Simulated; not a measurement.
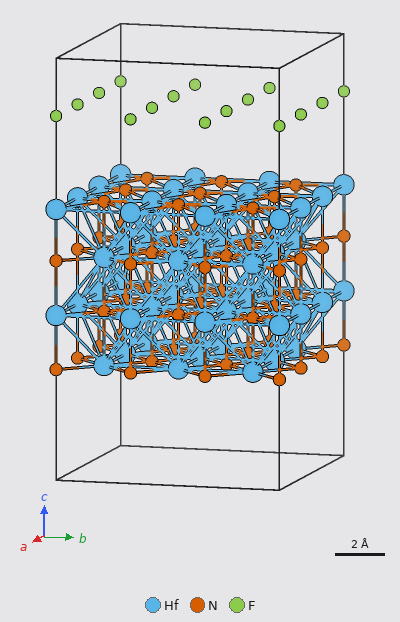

Fig. 1: The input geometry (ball-and-stick view of the 3 × 3 repeat of the cell, with the vacuum cut short, seen slightly off an axis). An atom can appear more than once, as a periodic image.

**Single-point calculation of Hf$_{4}$N$_{4}$F (part 1 of 2)**

- system: Hf$_{4}$N$_{4}$F (slab, 9 atoms in the cell)
- method: DFT PBEsol, scalar-relativistic, plane waves, PAW, no spin polarisation

The structure derives from an entry of the Crystallography Open Database. It belongs to a series of runs on one base structure; here: F lifted by +2.00 A from its best place. Figures and captions count atoms from 1; the log counts them from 0 in places.

Input file:
```yaml
crystal:
  lattice:
    - [3.1830776025, 0.0, 0.0]
    - [0.0, 3.1830776025, 0.0]
    - [0.0, 0.0, 25.7523272733]
  atoms:
    - { symbol: Hf, position: [0.5, 0.5, 0.330067256] }
    - { symbol: "N", position: [0.0, 0.0, 0.330067256] }
    - { symbol: Hf, position: [0.0, 0.0, 0.4174681241] }
    - { symbol: "N", position: [0.5, 0.5, 0.4174681241] }
    - { symbol: Hf, position: [0.5, 0.5, 0.5047187382] }
    - { symbol: "N", position: [0.0, 0.0, 0.5058135832] }
    - { symbol: Hf, position: [0.0, 0.0, 0.5887746983] }
    - { symbol: "N", position: [0.5, 0.5, 0.5949915594] }
    - { symbol: F, position: [1.0, 1.0, 0.7396706126] }
basis:
  ecutwfc: 420
kpoints:
  mp_grid: { grid: [9, 9, 1] }
hamiltonian:
  xc: pbesol
scf:
  occupations: { method: gaussian, width: 0.1 }
output:
  forces: true
  stress: true
  eigenvalues: true
  write_density: true
  write_potential: true
  elf: true
  volumetric_format: npy
efield:
  axis: 3
  dipole_correction: true
  ramp_width: 0.04
```

Machine: 2 threads of Arm Neoverse V2, 24 GiB of memory available, shared host.

Launched with:
```bash
dft run input.yaml --threads 2 --pin off --max-ram 5120MiB --backend cpu --events-out ev --progress --plain --runs-dir out
```

What the program printed:
```
Engine: dft, aarch64-unknown-linux-gnu
Pseudopotentials: kind: paw
Pseudopotential: Hf, paw, valence charge 26, recommended cutoff 420 eV (normal), Hf.paw
Pseudopotential: N, paw, valence charge 5, recommended cutoff 420 eV (normal), N.paw
Pseudopotential: F, paw, valence charge 7, recommended cutoff 420 eV (normal), F.paw
Functional definition: PBEsol
  exchange = pbesol_x
  correlation = pbesol_c
Crystal: 9 atoms, lattice volume = 260.922 Å³
Basis set: ecut = 420 eV, 5135 PW (Γ), exchange–correlation on 48×48×360 points (8 copies of the dense FFT grid, shifted against one another)
Bands: 79, of which v1, the nominal top of the filled ones, is band 66 counted from 1 (65 counted from 0)
Symmetry: 8 space group operations
Space group: P4mm (ITA 99), of the structure as read, at distance tolerance 6.4e-5 Å
k-points: 15 of 81
Non-local potential: Hf, projectors of the file, l = 0: 3, l = 1: 2, l = 2: 2, l = 3: 3
Non-local potential: N, projectors of the file, l = 0: 2, l = 1: 2, l = 2: 1
Non-local potential: F, projectors of the file, l = 0: 2, l = 1: 2, l = 2: 1
PAW form: soft (Blöchl's): semilocal exchange-correlation on the pseudo side does not see the compensation charge
PAW frozen core: Hf, regenerated for the run's functional, and the local potential with it (the file was generated under x = pbe(κ = 0.804, μ = 0.2195149727645171), c = pbe(β = 0.06672455060314922))
PAW frozen core: N, regenerated for the run's functional, and the local potential with it (the file was generated under x = pbe(κ = 0.804, μ = 0.2195149727645171), c = pbe(β = 0.06672455060314922))
PAW frozen core: F, regenerated for the run's functional, and the local potential with it (the file was generated under x = pbe(κ = 0.804, μ = 0.2195149727645171), c = pbe(β = 0.06672455060314922))
PAW one-centre angular grid: Hf, 590 points (default); XC on 64 Gauss nodes
PAW one-centre angular grid: N, 110 points (default); XC on 64 Gauss nodes
PAW one-centre angular grid: F, 110 points (default); XC on 64 Gauss nodes
Initial density: superposition of atomic densities (neutral atoms: chi_scale 0, normalization atom), corrected by the library's trained network
Initial wavefunctions: pseudopotential atomic-orbital guess
Functional: x = pbesol(κ = 0.804, μ = 0.12345679012345678), c = pbesol(β = 0.046)
SCF iter   1: F=—  HF=-64717.096953 eV  |F-HF|=—  |Δ(HF+E_count)|=         —  Δρ=3.97e-2  dr2=2.58e1  ethr=1.77e-3  p=-0.329 e·Å  D=-2.28e-1 V/Å  ΔV_dip=5.88 eV  dr2_dipole=1.65e1  V_vac-E_F(+/−)=9.30/3.43 eV  ⟨swp⟩=6.9  Hψ=4897  notcnv=0  defer=12
efield: sawtooth ramp at fractional position 0.0149 (placed from the atoms, in the widest stretch of the axis that holds none; the zero of the levels goes with the place), width 0.0400; the density the first Hamiltonian is built on has a dipole p = -0.329 e·Å; the dipole correction subtracts the counter field D = -2.28e-1 V/Å, which shifts the + side's vacuum level by +5.88 eV against the − side's; the planar-averaged density in the ramp window peaks in size at 5.7e-5 e/Å³
preconditioner: auto → LDOS  [metal: Δε(μ)=0.059 eV  Ē_g=17.166 eV  σ=0.100 eV  W_gap=0.32  n_scr=62 (ndim 8)  ℏωp=25.5 eV  f_vac=0.567  D(μ)=3.02/eV (n_scr^D=10)  β→1.0]
SCF iter   2: F=—  HF=-64965.273543 eV  |F-HF|=—  |Δ(HF+E_count)|=    2.48e2  Δρ=3.81e-1  dr2=2.33e3  ethr=1.77e-3  p=-2.526 e·Å  D=-1.75e0 V/Å  ΔV_dip=45.12 eV  dr2_dipole=1.48e3  V_vac-E_F(+/−)=44.68/-0.44 eV  ⟨swp⟩=8.1  Hψ=3832  notcnv=0  defer=78  recentre
SCF iter   3: F=—  HF=-64717.773011 eV  |F-HF|=—  |Δ(HF+E_count)|=    2.48e2  Δρ=1.55e-1  dr2=3.65e2  ethr=1.77e-3  p=-0.500 e·Å  D=-3.46e-1 V/Å  ΔV_dip=8.92 eV  dr2_dipole=2.25e2  V_vac-E_F(+/−)=11.04/2.12 eV  ⟨swp⟩=4.2  Hψ=2650  notcnv=0  defer=101
SCF iter   4: F=—  HF=-64715.796696 eV  |F-HF|=—  |Δ(HF+E_count)|=    1.98e0  Δρ=1.14e-2  dr2=3.94e0  ethr=1.77e-3  p=-0.424 e·Å  D=-2.94e-1 V/Å  ΔV_dip=7.57 eV  dr2_dipole=3.02e0  V_vac-E_F(+/−)=10.73/3.16 eV  ⟨swp⟩=2.9  Hψ=1558  notcnv=0  defer=77
SCF iter   5: F=—  HF=-64716.332348 eV  |F-HF|=—  |Δ(HF+E_count)|=   5.36e-1  Δρ=3.61e-2  dr2=2.37e1  ethr=1.77e-3  p=-0.378 e·Å  D=-2.62e-1 V/Å  ΔV_dip=6.75 eV  dr2_dipole=1.54e1  V_vac-E_F(+/−)=10.15/3.41 eV  ⟨swp⟩=1.5  Hψ=1410  notcnv=0  defer=78  recentre
SCF iter   6: F=—  HF=-64716.977927 eV  |F-HF|=—  |Δ(HF+E_count)|=   6.46e-1  Δρ=1.15e-1  dr2=1.84e2  ethr=1.77e-3  p=-0.480 e·Å  D=-3.33e-1 V/Å  ΔV_dip=8.58 eV  dr2_dipole=1.10e2  V_vac-E_F(+/−)=11.02/2.44 eV  ⟨swp⟩=2.9  Hψ=1750  notcnv=0  defer=106
SCF iter   7: F=—  HF=-64715.776326 eV  |F-HF|=—  |Δ(HF+E_count)|=    1.20e0  Δρ=1.58e-2  dr2=7.46e-1  ethr=1.77e-3  p=-0.432 e·Å  D=-2.99e-1 V/Å  ΔV_dip=7.71 eV  dr2_dipole=6.88e-2  V_vac-E_F(+/−)=10.75/3.04 eV  ⟨swp⟩=1.5  Hψ=1480  notcnv=0  defer=71
SCF iter   8: F=—  HF=-64715.885994 eV  |F-HF|=—  |Δ(HF+E_count)|=   1.10e-1  Δρ=2.70e-2  dr2=1.56e1  ethr=5.69e-4  p=-0.405 e·Å  D=-2.81e-1 V/Å  ΔV_dip=7.24 eV  dr2_dipole=1.07e1  V_vac-E_F(+/−)=10.62/3.39 eV  ⟨swp⟩=1.8  Hψ=1571  notcnv=0  defer=98  recentre
SCF iter   9: F=—  HF=-64715.812972 eV  |F-HF|=—  |Δ(HF+E_count)|=   7.30e-2  Δρ=2.89e-2  dr2=5.43e0  ethr=5.69e-4  p=-0.425 e·Å  D=-2.95e-1 V/Å  ΔV_dip=7.60 eV  dr2_dipole=2.25e0  V_vac-E_F(+/−)=10.78/3.18 eV  ⟨swp⟩=1.6  Hψ=1193  notcnv=0  defer=98
SCF iter  10: F=—  HF=-64716.735057 eV  |F-HF|=—  |Δ(HF+E_count)|=   9.22e-1  Δρ=3.75e-2  dr2=2.37e1  ethr=5.69e-4  p=-0.334 e·Å  D=-2.32e-1 V/Å  ΔV_dip=5.96 eV  dr2_dipole=1.55e1  V_vac-E_F(+/−)=9.65/3.69 eV  ⟨swp⟩=2.2  Hψ=1641  notcnv=0  defer=96  recentre
SCF iter  11: F=—  HF=-64716.774271 eV  |F-HF|=—  |Δ(HF+E_count)|=   3.92e-2  Δρ=3.69e-2  dr2=2.37e1  ethr=5.69e-4  p=-0.326 e·Å  D=-2.26e-1 V/Å  ΔV_dip=5.82 eV  dr2_dipole=1.56e1  V_vac-E_F(+/−)=9.51/3.69 eV  ⟨swp⟩=1.1  Hψ=1368  notcnv=0  defer=97
SCF iter  12: F=—  HF=-64716.834044 eV  |F-HF|=—  |Δ(HF+E_count)|=   5.98e-2  Δρ=3.83e-2  dr2=2.41e1  ethr=5.69e-4  p=-0.334 e·Å  D=-2.32e-1 V/Å  ΔV_dip=5.97 eV  dr2_dipole=1.57e1  V_vac-E_F(+/−)=9.62/3.65 eV  ⟨swp⟩=1.1  Hψ=1078  notcnv=0  defer=97
SCF iter  13: F=—  HF=-64717.576256 eV  |F-HF|=—  |Δ(HF+E_count)|=   7.42e-1  Δρ=3.98e-2  dr2=2.53e1  ethr=5.69e-4  p=-0.274 e·Å  D=-1.90e-1 V/Å  ΔV_dip=4.90 eV  dr2_dipole=1.65e1  V_vac-E_F(+/−)=8.66/3.76 eV  ⟨swp⟩=2.1  Hψ=1192  notcnv=0  defer=97
SCF iter  14: F=—  HF=-64717.962463 eV  |F-HF|=—  |Δ(HF+E_count)|=   3.86e-1  Δρ=4.14e-2  dr2=2.58e1  ethr=5.69e-4  p=-0.248 e·Å  D=-1.72e-1 V/Å  ΔV_dip=4.43 eV  dr2_dipole=1.68e1  V_vac-E_F(+/−)=8.27/3.84 eV  ⟨swp⟩=1.1  Hψ=1380  notcnv=0  defer=103
SCF iter  15: F=—  HF=-64718.368056 eV  |F-HF|=—  |Δ(HF+E_count)|=   4.06e-1  Δρ=4.41e-2  dr2=2.68e1  ethr=5.69e-4  p=-0.223 e·Å  D=-1.54e-1 V/Å  ΔV_dip=3.98 eV  dr2_dipole=1.74e1  V_vac-E_F(+/−)=7.90/3.93 eV  ⟨swp⟩=1.8  Hψ=1476  notcnv=0  defer=103
SCF iter  16: F=—  HF=-64717.838469 eV  |F-HF|=—  |Δ(HF+E_count)|=   5.30e-1  Δρ=4.20e-2  dr2=2.53e1  ethr=5.69e-4  p=-0.269 e·Å  D=-1.86e-1 V/Å  ΔV_dip=4.80 eV  dr2_dipole=1.62e1  V_vac-E_F(+/−)=8.47/3.67 eV  ⟨swp⟩=2.0  Hψ=1484  notcnv=0  defer=105
SCF iter  17: F=—  HF=-64718.703362 eV  |F-HF|=—  |Δ(HF+E_count)|=   8.65e-1  Δρ=4.62e-2  dr2=2.73e1  ethr=5.69e-4  p=-0.220 e·Å  D=-1.52e-1 V/Å  ΔV_dip=3.92 eV  dr2_dipole=1.71e1  V_vac-E_F(+/−)=7.63/3.71 eV  ⟨swp⟩=2.0  Hψ=1531  notcnv=0  defer=108
SCF iter  18: F=—  HF=-64718.929796 eV  |F-HF|=—  |Δ(HF+E_count)|=   2.26e-1  Δρ=4.76e-2  dr2=2.79e1  ethr=5.69e-4  p=-0.209 e·Å  D=-1.45e-1 V/Å  ΔV_dip=3.73 eV  dr2_dipole=1.73e1  V_vac-E_F(+/−)=7.48/3.75 eV  ⟨swp⟩=1.9  Hψ=1450  notcnv=0  defer=104
SCF iter  19: F=—  HF=-64718.393493 eV  |F-HF|=—  |Δ(HF+E_count)|=   5.36e-1  Δρ=4.55e-2  dr2=2.65e1  ethr=5.69e-4  p=-0.245 e·Å  D=-1.70e-1 V/Å  ΔV_dip=4.38 eV  dr2_dipole=1.63e1  V_vac-E_F(+/−)=8.00/3.62 eV  ⟨swp⟩=1.9  Hψ=1221  notcnv=0  defer=104
SCF iter  20: F=—  HF=-64716.772540 eV  |F-HF|=—  |Δ(HF+E_count)|=    1.62e0  Δρ=3.89e-2  dr2=2.21e1  ethr=5.69e-4  p=-0.366 e·Å  D=-2.54e-1 V/Å  ΔV_dip=6.54 eV  dr2_dipole=1.33e1  V_vac-E_F(+/−)=9.72/3.18 eV  ⟨swp⟩=2.3  Hψ=2205  notcnv=0  defer=113
SCF iter  21: F=—  HF=-64717.223804 eV  |F-HF|=—  |Δ(HF+E_count)|=   4.51e-1  Δρ=1.35e-1  dr2=2.41e2  ethr=5.69e-4  p=-0.550 e·Å  D=-3.81e-1 V/Å  ΔV_dip=9.82 eV  dr2_dipole=1.73e2  V_vac-E_F(+/−)=10.99/1.16 eV  ⟨swp⟩=3.4  Hψ=2296  notcnv=0  defer=113  recentre
SCF iter  22: F=—  HF=-64716.483539 eV  |F-HF|=—  |Δ(HF+E_count)|=   7.40e-1  Δρ=3.53e-2  dr2=2.26e1  ethr=5.69e-4  p=-0.347 e·Å  D=-2.41e-1 V/Å  ΔV_dip=6.20 eV  dr2_dipole=1.49e1  V_vac-E_F(+/−)=9.86/3.66 eV  ⟨swp⟩=3.2  Hψ=2397  notcnv=0  defer=78
SCF iter  23: F=—  HF=-64716.087592 eV  |F-HF|=—  |Δ(HF+E_count)|=   3.96e-1  Δρ=3.61e-2  dr2=2.17e1  ethr=5.69e-4  p=-0.372 e·Å  D=-2.58e-1 V/Å  ΔV_dip=6.64 eV  dr2_dipole=1.45e1  V_vac-E_F(+/−)=10.37/3.74 eV  ⟨swp⟩=2.0  Hψ=2108  notcnv=0  defer=84
SCF iter  24: F=—  HF=-64716.038855 eV  |F-HF|=—  |Δ(HF+E_count)|=   4.87e-2  Δρ=3.36e-2  dr2=1.86e1  ethr=5.69e-4  p=-0.369 e·Å  D=-2.56e-1 V/Å  ΔV_dip=6.60 eV  dr2_dipole=1.27e1  V_vac-E_F(+/−)=10.37/3.78 eV  ⟨swp⟩=1.0  Hψ=1307  notcnv=0  defer=84
SCF iter  25: F=—  HF=-64716.814912 eV  |F-HF|=—  |Δ(HF+E_count)|=   7.76e-1  Δρ=3.81e-2  dr2=2.36e1  ethr=5.69e-4  p=-0.314 e·Å  D=-2.18e-1 V/Å  ΔV_dip=5.60 eV  dr2_dipole=1.57e1  V_vac-E_F(+/−)=9.48/3.87 eV  ⟨swp⟩=2.0  Hψ=1174  notcnv=0  defer=84
SCF iter  26: F=—  HF=-64716.896280 eV  |F-HF|=—  |Δ(HF+E_count)|=   8.14e-2  Δρ=3.86e-2  dr2=2.41e1  ethr=5.69e-4  p=-0.312 e·Å  D=-2.16e-1 V/Å  ΔV_dip=5.56 eV  dr2_dipole=1.59e1  V_vac-E_F(+/−)=9.44/3.87 eV  ⟨swp⟩=1.1  Hψ=1366  notcnv=0  defer=82
SCF iter  27: F=—  HF=-64716.623411 eV  |F-HF|=—  |Δ(HF+E_count)|=   2.73e-1  Δρ=3.82e-2  dr2=2.37e1  ethr=5.69e-4  p=-0.325 e·Å  D=-2.25e-1 V/Å  ΔV_dip=5.80 eV  dr2_dipole=1.58e1  V_vac-E_F(+/−)=9.74/3.94 eV  ⟨swp⟩=1.0  Hψ=1072  notcnv=0  defer=82
SCF iter  28: F=—  HF=-64716.195100 eV  |F-HF|=—  |Δ(HF+E_count)|=   4.28e-1  Δρ=3.63e-2  dr2=2.26e1  ethr=5.69e-4  p=-0.348 e·Å  D=-2.41e-1 V/Å  ΔV_dip=6.21 eV  dr2_dipole=1.54e1  V_vac-E_F(+/−)=10.19/3.98 eV  ⟨swp⟩=1.7  Hψ=1383  notcnv=0  defer=97
SCF iter  29: F=—  HF=-64716.097106 eV  |F-HF|=—  |Δ(HF+E_count)|=   9.80e-2  Δρ=3.65e-2  dr2=2.20e1  ethr=5.69e-4  p=-0.357 e·Å  D=-2.47e-1 V/Å  ΔV_dip=6.37 eV  dr2_dipole=1.48e1  V_vac-E_F(+/−)=10.38/4.01 eV  ⟨swp⟩=1.1  Hψ=1075  notcnv=0  defer=97
SCF iter  30: F=—  HF=-64716.254829 eV  |F-HF|=—  |Δ(HF+E_count)|=   1.58e-1  Δρ=3.57e-2  dr2=2.24e1  ethr=5.69e-4  p=-0.368 e·Å  D=-2.55e-1 V/Å  ΔV_dip=6.57 eV  dr2_dipole=1.46e1  V_vac-E_F(+/−)=10.18/3.62 eV  ⟨swp⟩=2.0  Hψ=1406  notcnv=0  defer=89
SCF iter  31: F=—  HF=-64717.738794 eV  |F-HF|=—  |Δ(HF+E_count)|=    1.48e0  Δρ=3.99e-2  dr2=2.52e1  ethr=5.69e-4  p=-0.303 e·Å  D=-2.10e-1 V/Å  ΔV_dip=5.41 eV  dr2_dipole=1.49e1  V_vac-E_F(+/−)=8.55/3.14 eV  ⟨swp⟩=2.8  Hψ=1964  notcnv=0  defer=89
SCF iter  32: F=—  HF=-64716.382200 eV  |F-HF|=—  |Δ(HF+E_count)|=    1.36e0  Δρ=4.06e-2  dr2=2.06e1  ethr=7.63e-7  p=-0.537 e·Å  D=-3.73e-1 V/Å  ΔV_dip=9.60 eV  dr2_dipole=5.09e0  V_vac-E_F(+/−)=11.46/1.86 eV  ⟨swp⟩=12.7  Hψ=12118  notcnv=0
Mixer restart at iter 32: flushing history
iteration 32: the SCF's residuals had fallen too slowly under its mixing. It goes on by minimising its free energy, and can end on another state than longer mixing would; under `scf.algorithm: density_mixing` no SCF does so, but by `scf.convergence.dm_fallback`
SCF iter  33: F=—  HF=-64716.723612 eV  |F-HF|=—  |Δ(HF+E_count)|=   3.41e-1  Δρ=4.53e-2  dr2=2.24e1  ethr=7.63e-7  p=-0.399 e·Å  D=-2.77e-1 V/Å  ΔV_dip=7.13 eV  dr2_dipole=9.35e0  V_vac-E_F(+/−)=10.29/3.17 eV  ⟨swp⟩=13.7  Hψ=14851  notcnv=0
SCF iter  34: F=—  HF=-64715.807093 eV  |F-HF|=—  |Δ(HF+E_count)|=   9.17e-1  Δρ=4.68e-3  dr2=2.50e0  ethr=7.63e-7  p=-0.435 e·Å  D=-3.02e-1 V/Å  ΔV_dip=7.77 eV  dr2_dipole=1.23e0  V_vac-E_F(+/−)=10.86/3.08 eV  ⟨swp⟩=13.0  Hψ=10903  notcnv=0
SCF iter  35: F=—  HF=-64715.727836 eV  |F-HF|=—  |Δ(HF+E_count)|=   7.93e-2  Δρ=1.70e-3  dr2=3.93e-2  ethr=7.63e-7  p=-0.458 e·Å  D=-3.18e-1 V/Å  ΔV_dip=8.18 eV  dr2_dipole=2.33e-2  V_vac-E_F(+/−)=11.04/2.86 eV  ⟨swp⟩=10.9  Hψ=8796  notcnv=0
SCF iter  36: F=—  HF=-64715.727494 eV  |F-HF|=—  |Δ(HF+E_count)|=   3.42e-4  Δρ=9.08e-5  dr2=3.56e-5  ethr=7.63e-7  p=-0.457 e·Å  D=-3.17e-1 V/Å  ΔV_dip=8.16 eV  dr2_dipole=1.27e-5  V_vac-E_F(+/−)=11.04/2.88 eV  ⟨swp⟩=6.0  Hψ=6118  notcnv=0
SCF iter  37: F=—  HF=-64715.727491 eV  |F-HF|=—  |Δ(HF+E_count)|=   3.03e-6  Δρ=1.18e-5  dr2=4.06e-7  ethr=2.71e-8  p=-0.457 e·Å  D=-3.17e-1 V/Å  ΔV_dip=8.16 eV  dr2_dipole=1.05e-7  V_vac-E_F(+/−)=11.04/2.88 eV  ⟨swp⟩=3.6  Hψ=3013  notcnv=0
SCF iter  38: F=-64715.727491 eV  HF=-64715.727491 eV  |F-HF|=3.50e-9  |Δ(HF+E_count)|=   2.75e-8  Δρ=1.27e-6  dr2=3.70e-9  ethr=7.63e-11  p=-0.457 e·Å  D=-3.17e-1 V/Å  ΔV_dip=8.16 eV  dr2_dipole=6.71e-11  V_vac-E_F(+/−)=11.04/2.88 eV  ⟨swp⟩=11.3  Hψ=12221  notcnv=0
SCF iter  39: F=-64715.727491 eV  HF=-64715.727491 eV  |F-HF|=3.84e-9  |Δ(HF+E_count)|=  5.82e-11  Δρ=1.29e-6  dr2=3.93e-9  ethr=2.82e-12  p=-0.457 e·Å  D=-3.17e-1 V/Å  ΔV_dip=8.16 eV  dr2_dipole=1.48e-10  V_vac-E_F(+/−)=11.04/2.88 eV  ⟨swp⟩=8.9  Hψ=12413  notcnv=0
SCF 1 converged in 39 iterations: F = -64715.727491 eV  dr2 = 3.93e-9
  greatest PAW one-centre occupation: 0.998 electrons in one spin orbital (limit 2), on the Hf atom at site 6 (counted from 0), in its partial waves of l = 3
```

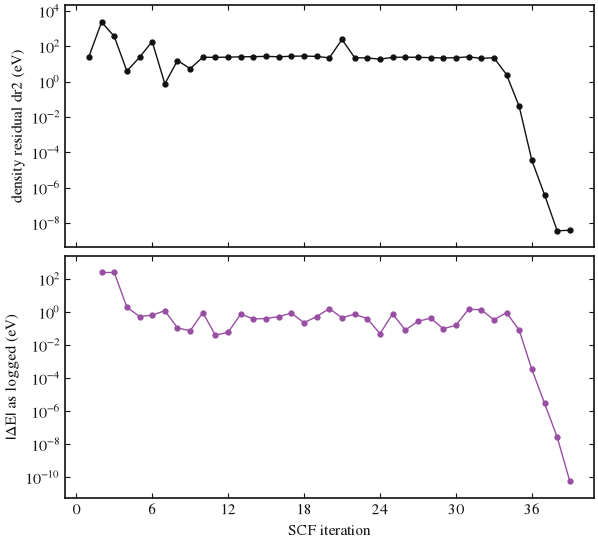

Fig. 2: Convergence of the self-consistent field: density residual dr2 and size of the energy change against the SCF iteration. The residual lingers near 20 from about step 22 to 33 before it falls again.

Timing: the PBEsol single point behind this (9 atoms in its input) took 3.2 min of wall time on 2 threads of Arm Neoverse V2. The machine was shared, so the time is rough. The program was a development build.
